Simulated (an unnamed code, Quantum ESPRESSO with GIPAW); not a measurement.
## 19F and 7Li NMR of BaLiF3, calculated

The task is to compute the NMR parameters of BaLiF3 site by site.

Solid-state NMR of this phase has given these values. 19F isotropic shift -98.2 ppm, in “NMR parameters in alkali, alkaline earth and rare earth fluorides from first principle calculations” (2011; arXiv:1105.1645), quoting earlier work. Shifts are on the scales named with the reference lines below.

Program: Quantum ESPRESSO with GIPAW 8.0dev (patched build). Level of theory: DFT, PBEsol, plane-wave PAW (pslibrary 1.0.0 recipes), scalar-relativistic, GIPAW; a patched development version of the program. Results are calculated unless marked as measured.

This is a report of a sequence of runs, with most program output left out.

**1. The structure**

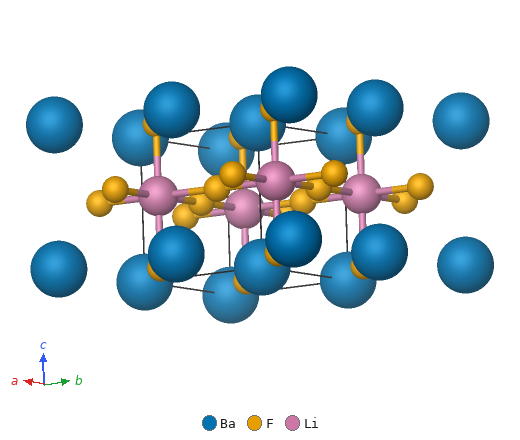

Start, viewed from a free direction; barium blue, fluorine orange, lithium pink. 2×2×1 cells are drawn. Some periodic images of atoms are drawn too.

The cell is a computed entry of the Materials Project.

**2. Self-consistent run**

GIPAW is a response on top of the ground state, so the wavefunctions come first. Their errors pass straight into the induced current, hence the tight threshold. No empty states are asked for: the response is solved without them. The mesh has a spacing of 0.40 Å⁻¹ at most. The PAW files were made with ld1.x from the pslibrary 1.0.0 recipes, with GIPAW reconstruction switched on (the recipe of F slightly mended, as the packaged one fails to give a sound file).

Contents of scf.in:

```
&control
  calculation = 'scf'
  prefix = 'x'
  outdir = './tmp/'
  pseudo_dir = './'
/
&system
  ibrav = 0
  nat = 5
  ntyp = 3
  ecutwfc = 55
  ecutrho = 330
  nbnd = 17
/
&electrons
  conv_thr = 1.0d-10
  mixing_beta = 0.7
  electron_maxstep = 100
/
ATOMIC_SPECIES
  Ba 137.327 Ba.pbesol-spn-kjpaw_psl.1.0.0-gipaw.UPF
  F 18.998 F.pbesol-n-kjpaw_psl.1.0.0-gipaw.UPF
  Li 6.940 Li.pbesol-sl-kjpaw_psl.1.0.0-gipaw.UPF
CELL_PARAMETERS angstrom
  3.98858164 0.00000000 0.00000000
  0.00000000 3.98858164 0.00000000
  0.00000000 0.00000000 3.98858164
ATOMIC_POSITIONS crystal
  Ba 0.00000000 0.00000000 0.00000000
  F 0.50000000 0.00000000 0.50000000
  F 0.50000000 0.50000000 0.00000000
  F 0.00000000 0.50000000 0.50000000
  Li 0.50000000 0.50000000 0.50000000
K_POINTS automatic
  4 4 4 1 1 1
```

Run with:

```sh
mpirun -np 4 pw.x -nk 4 -in scf.in > scf.out
```

Wall time 10 s (4 MPI ranks of Intel Xeon Platinum 8488C (Sapphire Rapids), shared host); peak memory 0.62 GiB; 40 s of CPU time.

It converged in 20 cycles to an estimated accuracy of 6e-11 Ry, on 4 irreducible k-points.

**3. GIPAW: job nmr**

The job finds the current that a weak uniform field induces (applied as a long wave, q_gipaw) and the field that this current makes at each nucleus. On atoms with p or d valence electrons much of the paramagnetic part arises close to the nucleus, where the PAW partial waves rebuild the true states. pawproj makes the reconstruction use the PAW data sets' own projectors.

Contents of nmr.in:

```
&inputgipaw
  job = 'nmr'
  prefix = 'x'
  tmp_dir = './tmp/'
  restart_mode = 'from_scratch'
  verbosity = 'low'
  q_gipaw = 0.01
  spline_ps = .true.
  conv_threshold = 1.0d-14
  use_nmr_macroscopic_shape = .false.
  pawproj(1) = .true.
  pawproj(2) = .true.
  pawproj(3) = .true.
/
```

Run with:

```sh
mpirun -np 4 gipaw.x -in nmr.in > nmr.out
```

It took 22 s on 4 MPI ranks; peak memory 0.38 GiB.

The f-sum rule is met to 0.0078 of 32.4 (0.02 %). Converged shieldings require that this miss be small, but a small miss does not prove them. This build smooths some augmentation functions of the files as it reads them, which, it says, moves results; by how much was not measured here.

From the symmetric part of each tensor, with principal values σ11 ≤ σ22 ≤ σ33: σ_iso is their mean, the span is σ33 − σ11 and the skew 3(σ_iso − σ22)/span. (gipaw.x prints an anisotropy in another convention.)

```csv
site,atom no.,atoms in cell,σ_iso (ppm),span (ppm),skew
Ba,1,1,5200,0,-
F,2,3,219.6,133.7,-1.00
Li,5,1,78.45,0.00,-
```

The macroscopic shape term is switched off. For a spherical sample the valence susceptibility of this run would add about 10 ppm to every site, a rough estimate, since the susceptibility converges slowly and lacks part of the PAW terms. Differences within the crystal don't depend on it, but shieldings of different compounds can't be compared to better than a few ppm without it.

Ba and Li sit on cubic site symmetry, where the tensor must be isotropic. An axis of order three or more runs through F, so two principal values coincide and the skew is ±1. In this run the largest span is that of F (site symmetry 4/mmm), with principal values 130.5, 264.2 and 264.2 ppm.

The quadrupolar nuclei (7Li and 137Ba) sit on sites where the field gradient vanishes by symmetry, so they have no quadrupolar coupling.

**4. From shieldings to shifts**

Spectra are read against a reference compound, and shifts rise as shieldings fall. A slope other than one corrects for the functional's tendency to overstate or understate differences of shielding. For ¹H and ⁷Li, with little paramagnetic shielding, slope and scatter come mostly from geometry, vibration and the shape term.

Shifts follow from reference lines fitted to measured solids with this functional and these files. 19F: δ = (89.7 − σ) / 1.261, zero at CFCl3, fitted to 13 measured values, from BaF2, CdF2, InF3, K3YF6, KF, LiF, MgF2, NaF and YF3 and others, with a scatter of 7.2 ppm r.m.s. (this compound left out) (CaF2, LaF3 and ScF3 fall off this line, as semilocal functionals put their cations' empty d or f shells too low, and are left out), on σ without the shape term; 7Li: δ = (87.45 − σ), zero at aqueous Li+, fitted to 8 measured values, from Li2CO3, Li2O, Li2S, Li2Si2O5, LiBr, LiCl, LiF and LiPF6, with a scatter of 0.96 ppm r.m.s., with σ taken with the shape term of a sphere (10.0 ppm here). Kinds of site that fitted badly were split off after the misses were seen, so the scatter is that of the points kept.

Covalently bonded atoms count as neighbours within 1.18 times the sum of their radii. Otherwise a cation's neighbours lie within 1.2 times its shortest bond (1.3 for large cations, each anion's radius taken off where they differ), and an anion's are the cations that count it.

```csv
site,atom no.,atoms in cell,surroundings,bonds (Å),δ_iso (ppm)
Ba,1,1,BaF12,2.820,-
F,2,3,bound to Li2Ba4,1.99 to 2.82,-103.1
Li,5,1,LiF6,1.994,-1.03
```

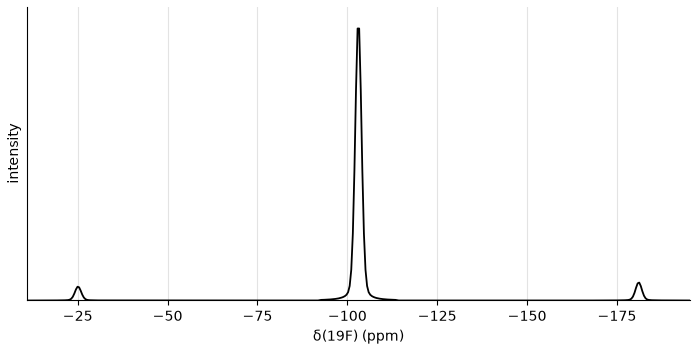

Simulated spectrum: 19F MAS at 62.5 kHz, 20 T (801.6 MHz), lines broadened by 2 ppm; rigid lattice, with dipolar and J couplings left out. Lines over 1.5 % of the strongest (ppm: area): -25.1: 0.05, -103.1: 1.00, -181.0: 0.06. Spinning sidebands lie 78.0 ppm apart.

Simulated spectrum, 7Li fast MAS, 9.4 T (155.6 MHz), lines broadened by 0.5 ppm; rigid lattice, with dipolar and J couplings and satellite transitions left out: a single narrow line at -1.03 ppm.

**5. What the settings change**

Each row names what was changed: another mesh tests the sampling of the zone; another functional shows how far the paramagnetic term hangs on the exchange-correlation form; another cutoff tests the basis.

Changes of σ_iso (ppm) against the run above (PBEsol, cutoffs 55 and 330 Ry, mesh 4×4×4, 2.1 min). Times are CPU times of pw.x and gipaw.x together, on 4 MPI ranks of Intel Xeon Platinum 8488C (Sapphire Rapids), shared host; on a shared host they are rough. A run is marked as doubtful where the f-sum miss passes 0.015 electrons, or that much for each three atoms in larger cells (with Tl, Pb, Hg, Bi or Sn a third of that, or a mesh spacing over 0.26 Å⁻¹), or where the susceptibility is unphysically large.

```csv
run,CPU time,f-sum miss,Ba,F,Li
mesh 5×5×5,4 min,0.0070,-0.5,-0.6,-0.00
LDA,3.1 min,0.013,-39.6,-7.9,-0.93
cutoffs 40 and 330 Ry (marked),93 s,0.040,+1.8,+0.4,+0.07
mesh 3×3×3 (marked),2.1 min,0.034,+37.9,-1.2,-0.01
Wu-Cohen,2.1 min,0.0078,+5.4,+0.7,+0.36
cutoffs 70 and 420 Ry,3.4 min,0.0022,+0.7,+0.0,-0.00
```

The largest move is -39.6 ppm, on Ba, from LDA.

**6. Comparison with the measured values**

```csv
quantity,site,measured,calculated,difference
19F isotropic shift (ppm),F,-98.2,-103.1,-4.9
```

**7. What came out**

```
19F shift                          : -103.1 ppm
7Li shift                          : -1.03 ppm
137Ba shielding without shape term : 5200 ppm
```

**Reading.** 19F has one site (bound to Li2Ba4), with isotropic shift -103.1 ppm. 7Li has one site (LiF6), with isotropic shift -1.03 ppm. Verdict on the shifts: 19F good, missed by 4.9 ppm at most, within the scatter of its line. Going to mesh 5×5×5 changes no isotropic shielding by more than 0.64 ppm, so the main run is converged in that respect. Going to cutoffs 70 and 420 Ry changes no isotropic shielding by more than 0.70 ppm, so the main run is converged in that respect. The largest change with the functional is 39.6 ppm in absolute shielding; part of that drops out once each functional has its own reference line. Spin-orbit coupling is missing, which matters for Ba. The scalar-relativistic files are used with non-relativistic response operators, which weighs most on the heavy atoms' own shieldings. This build of gipaw.x prints that it is not audited and that its numbers are no references by themselves. It also reports spline_ps as false although the input sets it; why was not traced. pw.x warned of eigenvalues not converged in some cycles of 1 ground-state run, which then met the threshold.

[Logs are printed without paths, hosts, clocks, repeated set-up lines and the standing remarks that a program may print on its own settings, such as how far it seeks lower states.]

[Hosts, paths, dates, database ids (printed as entryN), source tags and the programs' standing remarks are cut or masked in the printed files.]

[Where no reference line passes its bar on scatter, no shift is given, so a measured shift of this compound may stand uncompared.]
